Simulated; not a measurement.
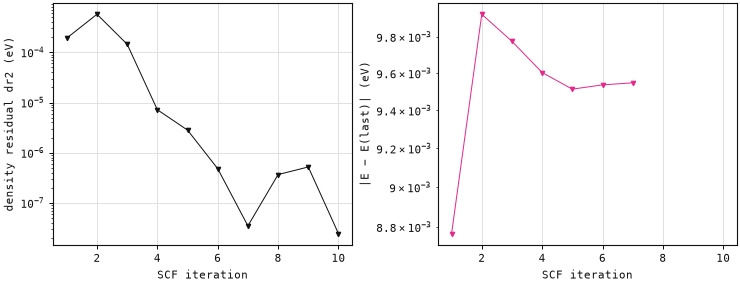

The plot shows the SCF iterations of a calculation: density residual dr2, distance of the Harris–Foulkes energy from its last value. Energy differences below 3 × 10⁻⁶ eV aren't drawn. The starting density is a sum of atomic densities corrected by a trained network, so the first residual is already small.

TlCl (2 atoms in the cell), run with an electronic-structure code.

```
crystal:
  lattice:
    - [3.7936346963, 0.0, 0.0]
    - [0.0, 3.7936346963, 0.0]
    - [0.0, 0.0, 3.7936346963]
  atoms:
    - { symbol: Tl, position: [0.0, 0.0, 0.0] }
    - { symbol: Cl, position: [0.5, 0.5, 0.5] }
kpoints:
  mp_grid: { grid: [4, 4, 4] }
hamiltonian:
  xc: pbe
scf:
  occupations: { method: cold, width: 0.5 }
  n_extra_bands: 4
output:
  forces: true
  stress: true
  eigenvalues: true
```

Launched with:
```bash
dft run input.yaml --threads 4 --pin off --max-ram 3686MiB --backend cpu --events-out ev --progress --plain --runs-dir out
```

Was self-consistency reached?

The run converged; it took 10 iterations. The residual falls unevenly and jumps up by a factor of two or more twice on the way down.

What is the residual at the start and at the end?

It starts near 2 × 10⁻⁴ and ends near 2 × 10⁻⁸ eV.

The run behind this (2 atoms in its input) needed 0.79 s of wall time on 4 threads of Arm Neoverse N1, with a peak memory of 0.29 GiB. The host was shared with other jobs. The program was a development build.
